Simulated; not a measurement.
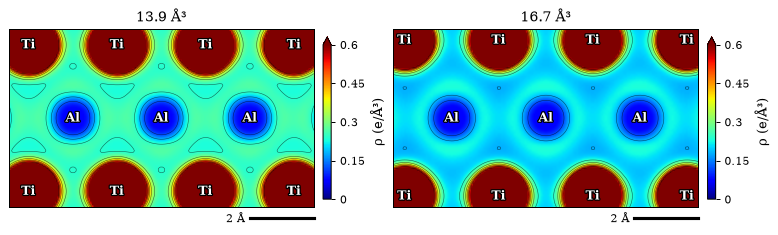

TiAl. The valence charge density (pseudo) of cells scaled evenly to different volumes (given per atom above each panel), on the (101̄) plane of each (indices in the axes of the cell below), at one length scale and on one colour scale.

Computed without spin polarisation.

These are results of DFT PBEsol, scalar-relativistic, plane waves, PAW, not measurements.

The largest cell:

```
CELL_PARAMETERS angstrom
2.93707 0.00000 0.00000
0.00000 2.93707 0.00000
0.00000 0.00000 3.87694
ATOMIC_POSITIONS crystal
Ti 0.00000 0.00000 0.00000
Al 0.50000 0.50000 0.50000
```

| volume (Å³/atom) | Ti–Al contact in the plane (Å) | ρ at its midpoint (e/Å³) | pressure (GPa) | 
| --- | --- | --- | --- |
| 13.88 | 2.670 | 0.244 | 19.3 | 
| 16.25 | 2.814 | ? | ? | 
| 16.72 | 2.841 | 0.196 | −6.4 | 

Question: What values belong in the row with question marks?

Answer: Over the known rows ln ρ falls by 1.28 per Å of Ti–Al distance (the line through the two), which gives 0.203 e/Å³ at 2.814 Å; the calculation gives 0.203 e/Å³. For the pressure, a straight line in volume between the neighbouring rows gives −2.1 GPa; the calculation gives −3.5, lower because pressure rises ever faster on compression.

Time and hardware: 3 timed runs behind this (PBEsol single point; inputs of 2 atoms) took 5.6 to 6.7 s of wall time each, on one thread of Intel Xeon 6975P-C (Granite Rapids). Launch command: `dft run input.yaml --threads 1 --pin off --max-ram 2048MiB --backend cpu --events-out ev --progress --plain --runs-dir out`. The hosts were shared, and the program was a development build.
